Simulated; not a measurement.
**Nudged elastic band, with input and output: AlNH6S**

- system: AlNH6S
- method: RKS BHLYP-D4/cc-pVDZ

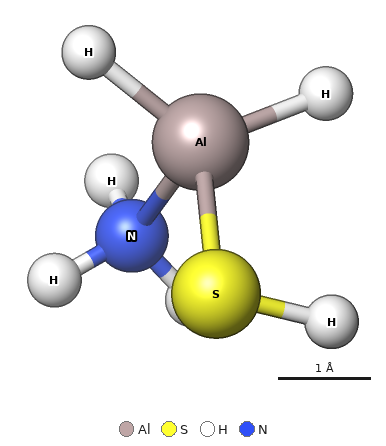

**Figure 1.** The input geometry (ball-and-stick view, seen at a tilt). Sticks mark near contacts.

## Summary

```json
{"quantity": "outcome", "value": "converged"}
{"quantity": "highest image above the start", "value": "1.460 eV"}
{"quantity": "highest image above the end", "value": "0.138 eV"}
{"quantity": "dipole moment (one image of the band)", "value": "2.42 D"}
{"quantity": "hardware", "value": "2 threads of Arm Neoverse V1, 23 GiB of memory available, shared host"}
{"quantity": "wall time", "value": "4.1 min (CPU time 7.9 min)"}
{"quantity": "peak memory", "value": "0.38 GiB"}
```

## Input
```yaml
crystal:
  periodic: [false, false, false]
  atoms:
    - {symbol: Al, position_ang: [-0.549875, 0.253334, -0.736973]}
    - {symbol: S, position_ang: [1.148032, 1.691552, -0.963481]}
    - {symbol: H, position_ang: [-0.492226, -1.049537, -1.656335]}
    - {symbol: H, position_ang: [-1.934530, 0.954818, -0.372542]}
    - {symbol: H, position_ang: [-0.000216, 0.175551, 1.775776]}
    - {symbol: N, position_ang: [-0.096626, -0.567183, 1.089868]}
    - {symbol: H, position_ang: [1.937554, 0.816124, -1.606801]}
    - {symbol: H, position_ang: [0.791182, -1.057891, 1.048803]}
    - {symbol: H, position_ang: [-0.803395, -1.216668, 1.421685]}
basis:
  gaussian: {orbitals: cc-pVDZ}
hamiltonian: {xc: {name: BHLYP}, dispersion: d4}
neb:
  images: 7
  climbing: immediate
  max_iterations: 60
  initial_path: idpp
  final_atoms:
    - {symbol: Al, position_ang: [-0.831048, -0.230790, -0.528812]}
    - {symbol: S, position_ang: [1.078682, 1.538215, -0.851457]}
    - {symbol: H, position_ang: [-0.492497, -0.970532, -1.898611]}
    - {symbol: H, position_ang: [-1.960182, 0.886000, -0.403933]}
    - {symbol: H, position_ang: [1.069413, 1.966588, 0.421740]}
    - {symbol: N, position_ang: [-0.366654, -1.075569, 0.977021]}
    - {symbol: H, position_ang: [2.085558, 0.680344, -0.617464]}
    - {symbol: H, position_ang: [0.140634, -1.944510, 1.010795]}
    - {symbol: H, position_ang: [-0.724007, -0.849646, 1.890721]}
```

Run as:
```bash
dft run in.yaml --threads 2 --pin off --events-out ev --progress --plain --max-ram 4352MiB
```

## What the program printed
```
Functional definition: BHLYP
  name "BHLYP"
  cite "Becke, J. Chem. Phys. 98, 1372 (1993) doi:10.1063/1.464304"
  cite "Becke, Phys. Rev. A 38, 3098 (1988) doi:10.1103/PhysRevA.38.3098"
  cite "Lee, Yang & Parr, Phys. Rev. B 37, 785 (1988) doi:10.1103/PhysRevB.37.785"
  parameter a = 0.5
  exchange = (1 - a)*b88_x + a*exact_x
  correlation = lyp_c
884 factors; integrals over basis functions are off by at most 2.7e-4 eV
mean field evaluation 1: about -19018.3259 eV, gradient 3.6e1 eV
mean field evaluation 2: about -19019.0740 eV, gradient 3.1e1 eV
mean field evaluation 4: about -19021.0217 eV, gradient 8.3e-1 eV
mean field evaluation 8: about -19021.0669 eV, gradient 1.5e-2 eV
mean field -19021.06692391 eV, -699.0113165116 hartree, gradient 2.4e-5 eV, S^2 0.000000; 0 other end points of the search recorded, 0 dependent functions left out
the calculation of the forces begins
reference -19021.06709797 eV, -699.0113229079 hartree; 21, 21 occupied and 59, 59 virtual orbitals, 884 factors
882 factors; integrals over basis functions are off by at most 1.2e-3 eV
mean field evaluation 16: about -19014.9003 eV, gradient 4.8e1 eV
mean field -19019.74786532 eV, -698.9628420023 hartree, gradient 4.5e-5 eV, S^2 0.000000; 0 other end points of the search recorded, 0 dependent functions left out
[... from here on the field's lines of each further geometry are left out, up to the last ...]
WARN: NEB end point (image 0): max|allowed force component| = 3.055e-1 eV/Å (the criterion of neb.relax_end_points is 1.000e-2). That is over neb.f_tol: it is no minimum, so the barrier can be far off. Relax it first
WARN: NEB end point (image 8): max|allowed force component| = 2.825e-1 eV/Å (the criterion of neb.relax_end_points is 1.000e-2). That is over neb.f_tol: it is no minimum, so the barrier can be far off. Relax it first
NEB iter   1: max|band force component| = 3.756e0 eV/Å  barrier→ = 4.5246 eV  barrier← = 3.2018 eV  CI = image 4  Δτ_max = 0.2000 Å  (235 SCF iters)
NEB iter   2: max|band force component| = 3.218e0 eV/Å  barrier→ = 3.7944 eV  barrier← = 2.4716 eV  CI = image 4  Δτ_max = 0.2000 Å  (207 SCF iters)
NEB iter   3: max|band force component| = 3.290e0 eV/Å  barrier→ = 3.0991 eV  barrier← = 1.7762 eV  CI = image 4  Δτ_max = 0.1015 Å  (204 SCF iters)
NEB iter   4: max|band force component| = 2.365e0 eV/Å  barrier→ = 2.7044 eV  barrier← = 1.3815 eV  CI = image 4  Δτ_max = 0.2000 Å  (203 SCF iters)
NEB iter   5: max|band force component| = 2.066e0 eV/Å  barrier→ = 1.9579 eV  barrier← = 0.6351 eV  CI = image 4  Δτ_max = 0.2000 Å  (201 SCF iters)
NEB iter   6: max|band force component| = 3.581e0 eV/Å  barrier→ = 1.4526 eV  barrier← = 0.1297 eV  CI = image 5  Δτ_max = 0.1012 Å  (198 SCF iters)
NEB iter   7: max|band force component| = 8.557e-1 eV/Å  barrier→ = 1.4640 eV  barrier← = 0.1412 eV  CI = image 5  Δτ_max = 0.1709 Å  (204 SCF iters)
NEB iter   8: max|band force component| = 1.698e0 eV/Å  barrier→ = 1.4693 eV  barrier← = 0.1464 eV  CI = image 5  Δτ_max = 0.0854 Å  (196 SCF iters)
NEB iter   9: max|band force component| = 1.071e0 eV/Å  barrier→ = 1.4604 eV  barrier← = 0.1376 eV  CI = image 5  Δτ_max = 0.0851 Å  (188 SCF iters)
NEB iter  10: max|band force component| = 4.173e-1 eV/Å  barrier→ = 1.4606 eV  barrier← = 0.1378 eV  CI = image 5  Δτ_max = 0.0641 Å  (196 SCF iters)
NEB iter  11: max|band force component| = 1.740e-1 eV/Å  barrier→ = 1.4608 eV  barrier← = 0.1379 eV  CI = image 5  Δτ_max = 0.0454 Å  (182 SCF iters)
NEB iter  12: max|band force component| = 5.068e-1 eV/Å  barrier→ = 1.4613 eV  barrier← = 0.1385 eV  CI = image 5  Δτ_max = 0.0212 Å  (179 SCF iters)
NEB iter  13: max|band force component| = 1.427e-1 eV/Å  barrier→ = 1.4607 eV  barrier← = 0.1378 eV  CI = image 5  Δτ_max = 0.0227 Å  (167 SCF iters)
NEB iter  14: max|band force component| = 5.197e-2 eV/Å  barrier→ = 1.4604 eV  barrier← = 0.1376 eV  CI = image 5  Δτ_max = 0.0099 Å  (161 SCF iters)
the calculation of the forces begins
reference -19019.76171372 eV, -698.9633509219 hartree; 21, 21 occupied and 59, 59 virtual orbitals, 885 factors
these checks for a lower state are left out or cut short: stability, starts, cluster_reference, orbital_swaps, neighbouring_geometries, increment
882 factors; integrals over basis functions are off by at most 1.3e-3 eV
mean field -19019.75712232 eV, -698.9631821907 hartree, gradient 3.9e-6 eV, S^2 0.000000; 0 other end points of the search recorded, 0 dependent functions left out
the calculation of the forces begins
reference -19019.75730691 eV, -698.9631889744 hartree; 21, 21 occupied and 59, 59 virtual orbitals, 882 factors
NEB iter  15: max|band force component| = 2.187e-2 eV/Å  barrier→ = 1.4604 eV  barrier← = 0.1375 eV  CI = image 5  CI's point: of a kind that is not told: the force calls were inconclusive, a negative curvature could not be distinguished from the path's own, the only one lies far off the path, or fixed occupations may fill a level only in part  Δτ_max = 0.0000 Å  (1061 SCF iters)
```

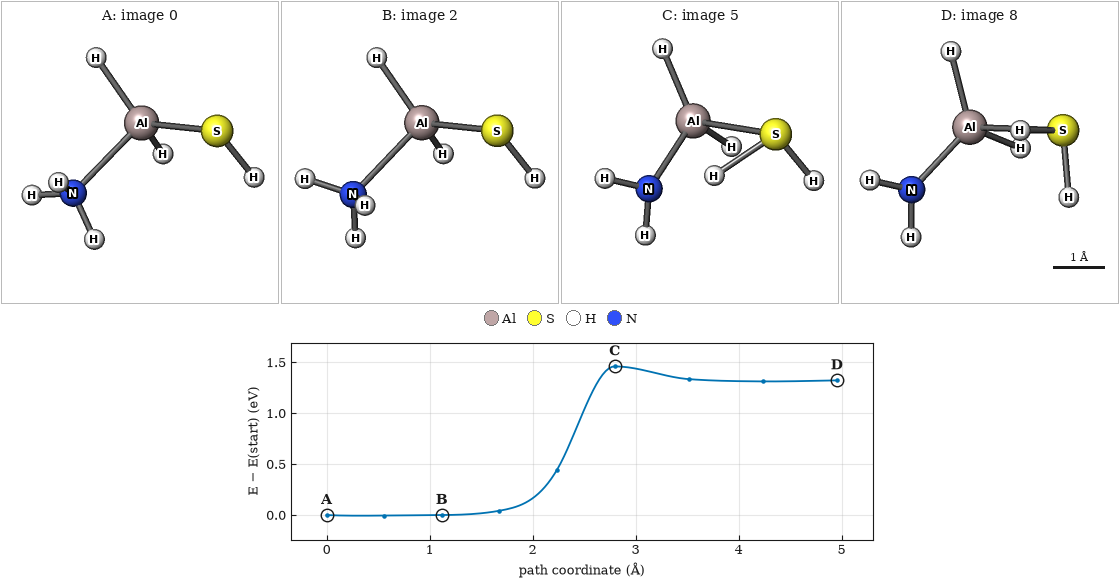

**Figure 2.** Images of the last band (counted from 0; ball-and-stick, seen at a tilt) above the energy along the path; the line is a cubic interpolation that uses the forces. The highest image is number 5, 1.460 eV above the start and 0.138 eV above the end (the climbing image); the end lies 1.323 eV above the start. The path is 4.95 Å long. The band converged in 15 iterations. The end points carry forces over 0.1 eV/Å, so they aren't fully relaxed minima and the barriers are approximate.

```
Total energy: -19019.81329317 eV, -698.9652464315 hartree
Atom 0 at    -0.805020    -0.007902    -0.696699 Å, force    -0.001155    -0.001685     0.001769 eV/Å
Atom 1 at     0.957946     1.721904    -0.028797 Å, force     0.004157     0.007452    -0.002113 eV/Å
Atom 2 at    -0.296941    -0.616452    -2.062401 Å, force     0.000521     0.000976     0.000236 eV/Å
Atom 3 at    -2.190995     0.713848    -0.481237 Å, force    -0.000053    -0.000462     0.001134 eV/Å
Atom 4 at     0.769339     0.496389     0.777902 Å, force    -0.001440    -0.003733     0.002968 eV/Å
Atom 5 at    -0.104761    -0.846833     0.848647 Å, force    -0.006428    -0.005768    -0.011430 eV/Å
Atom 6 at     1.940460     1.187638    -0.778916 Å, force    -0.000252    -0.000657    -0.000002 eV/Å
Atom 7 at     0.417976    -1.708785     0.749920 Å, force     0.002040     0.002073     0.006140 eV/Å
Atom 8 at    -0.688105    -0.939707     1.671582 Å, force     0.002610     0.001804     0.001298 eV/Å
Dipole moment:     0.271654    -0.324980     0.273054 e Å
```

## The last band as extended XYZ (Å, eV, eV/Å)
```
9
Properties=species:S:1:pos:R:3:forces:R:3 image=0 energy=-19021.27348
Al   -0.5499    0.2533   -0.7370   -0.3055  -0.0494  -0.2053
S     1.1480    1.6916   -0.9635    0.0821   0.1425   0.0206
H    -0.4922   -1.0495   -1.6563    0.0018   0.0735   0.0551
H    -1.9345    0.9548   -0.3725    0.0716  -0.0428  -0.0153
H    -0.0002    0.1756    1.7758    0.0035  -0.0794   0.0232
N    -0.0966   -0.5672    1.0899    0.0239  -0.0288   0.0640
H     1.9376    0.8161   -1.6068    0.0957  -0.0348  -0.0564
H     0.7912   -1.0579    1.0488   -0.0444  -0.0026   0.0740
H    -0.8034   -1.2167    1.4217    0.0713   0.0217   0.0403
9
Properties=species:S:1:pos:R:3:forces:R:3 image=1 energy=-19021.27827
Al   -0.5624    0.2404   -0.7662    0.0003   0.0006   0.0004
S     1.0700    1.7900   -0.8881    0.0010  -0.0011  -0.0005
H    -0.4083   -1.0206   -1.7174   -0.0013   0.0003   0.0004
H    -1.9802    0.8562   -0.4098    0.0005   0.0015   0.0010
H     0.2751    0.1088    1.6871   -0.0046   0.0008   0.0020
N    -0.0925   -0.6154    1.0776    0.0001  -0.0001  -0.0002
H     1.9573    1.0054   -1.5286   -0.0001  -0.0017  -0.0012
H     0.6273   -1.3261    0.9984    0.0033   0.0036   0.0003
H    -0.8863   -1.0387    1.5470    0.0007  -0.0038  -0.0024
9
Properties=species:S:1:pos:R:3:forces:R:3 image=2 energy=-19021.27338
Al   -0.5647    0.2427   -0.7731    0.0016   0.0017   0.0008
S     0.9887    1.8800   -0.7656    0.0011  -0.0002  -0.0023
H    -0.3137   -0.9555   -1.7826    0.0005  -0.0004   0.0013
H    -2.0228    0.7680   -0.4368    0.0017   0.0010   0.0013
H     0.5341   -0.0373    1.5448   -0.0023  -0.0011   0.0057
N    -0.0836   -0.6706    1.0455   -0.0020  -0.0009   0.0004
H     1.9376    1.1692   -1.4040   -0.0001   0.0017  -0.0054
H     0.4118   -1.5487    0.9334    0.0025   0.0013   0.0003
H    -0.8875   -0.8477    1.6383   -0.0028  -0.0031  -0.0021
9
Properties=species:S:1:pos:R:3:forces:R:3 image=3 energy=-19021.23100
Al   -0.6408    0.2435   -0.7961    0.0379   0.0455  -0.0096
S     0.9145    1.8850   -0.5558   -0.0166   0.0534  -0.0898
H    -0.3390   -0.8439   -1.9097    0.0097  -0.0142   0.0270
H    -2.1140    0.7228   -0.4622    0.0232   0.0016   0.0117
H     0.6789   -0.0662    1.2589    0.0164  -0.0816   0.1301
N    -0.0507   -0.7100    0.9612   -0.0099  -0.0137   0.0046
H     1.9306    1.1559   -1.0583   -0.0067   0.0363  -0.0494
H     0.3622   -1.6305    0.8604   -0.0187  -0.0132  -0.0084
H    -0.7417   -0.7566    1.7017   -0.0354  -0.0140  -0.0162
9
Properties=species:S:1:pos:R:3:forces:R:3 image=4 energy=-19020.82841
Al   -0.7354    0.1559   -0.7679    0.2911   0.6393  -0.2982
S     0.9340    1.7674   -0.2379   -0.1999   0.2549  -0.4806
H    -0.3439   -0.7202   -2.0212   -0.0391  -0.1085   0.0442
H    -2.1819    0.7170   -0.4720    0.0008  -0.0725   0.0450
H     0.6302    0.1135    0.9422   -0.5731  -1.4691   0.7076
N    -0.0373   -0.7342    0.9003    0.2479   0.2753   0.0739
H     1.9430    1.1261   -0.8611   -0.0403   0.0284  -0.0556
H     0.4391   -1.6264    0.8083    0.1741   0.2255  -0.0168
H    -0.6480   -0.7990    1.7093    0.1384   0.2267  -0.0196
9
Properties=species:S:1:pos:R:3:forces:R:3 image=5 energy=-19019.81312
Al   -0.8050   -0.0079   -0.6967   -0.0012  -0.0017   0.0018
S     0.9579    1.7219   -0.0288    0.0042   0.0075  -0.0021
H    -0.2969   -0.6165   -2.0624    0.0005   0.0010   0.0002
H    -2.1910    0.7138   -0.4812   -0.0001  -0.0005   0.0011
H     0.7693    0.4964    0.7779   -0.0014  -0.0037   0.0030
N    -0.1048   -0.8468    0.8486   -0.0064  -0.0058  -0.0114
H     1.9405    1.1876   -0.7789   -0.0003  -0.0007   0.0000
H     0.4180   -1.7088    0.7499    0.0020   0.0021   0.0061
H    -0.6881   -0.9397    1.6716    0.0026   0.0018   0.0013
9
Properties=species:S:1:pos:R:3:forces:R:3 image=6 energy=-19019.93822
Al   -0.8363   -0.1409   -0.6612   -0.0072  -0.0171  -0.0007
S     0.9451    1.8535   -0.0568    0.0044   0.0152  -0.0120
H    -0.2185   -0.5352   -2.0640    0.0028   0.0037   0.0044
H    -2.1668    0.6944   -0.4889    0.0046   0.0014   0.0018
H     1.0607    0.9318    0.9252    0.0363   0.0513   0.0150
N    -0.2692   -1.0830    0.7810   -0.0177  -0.0309   0.0108
H     1.9539    1.3248   -0.7742    0.0037   0.0072  -0.0090
H     0.3437   -1.8811    0.7118   -0.0104  -0.0165  -0.0078
H    -0.8127   -1.1643    1.6270   -0.0165  -0.0144  -0.0025
9
Properties=species:S:1:pos:R:3:forces:R:3 image=7 energy=-19019.96062
Al   -0.8183   -0.1755   -0.6530    0.0017  -0.0017   0.0024
S     0.9167    1.8912   -0.1686    0.0001  -0.0021  -0.0021
H    -0.2087   -0.4626   -2.0866    0.0001  -0.0001  -0.0017
H    -2.1127    0.7039   -0.4181    0.0006   0.0008   0.0009
H     1.0939    1.4899    1.1040   -0.0005   0.0057   0.0007
N    -0.3395   -1.2774    0.6840   -0.0046   0.0000   0.0012
H     2.0128    1.2443   -0.6061    0.0006  -0.0010   0.0019
H     0.3010   -2.0499    0.5931    0.0011  -0.0006  -0.0043
H    -0.8452   -1.3638    1.5513    0.0009  -0.0010   0.0010
9
Properties=species:S:1:pos:R:3:forces:R:3 image=8 energy=-19019.95062
Al   -0.7763   -0.1154   -0.6385   -0.2677   0.0511  -0.2825
S     0.9830    1.7940   -0.2645    0.1029   0.1073   0.0262
H    -0.2970   -0.3792   -2.1348   -0.0299   0.0136   0.0881
H    -2.0058    0.8310   -0.2772    0.0700  -0.0566  -0.0211
H     0.8644    1.8137    1.0735   -0.0365   0.0546   0.0804
N    -0.3233   -1.3439    0.5790    0.0657  -0.0543   0.0980
H     2.0478    0.9763   -0.2170    0.0854  -0.0320  -0.0516
H     0.2569   -2.1453    0.3927    0.0001  -0.0380   0.0365
H    -0.7499   -1.4311    1.4868    0.0101  -0.0457   0.0260
```
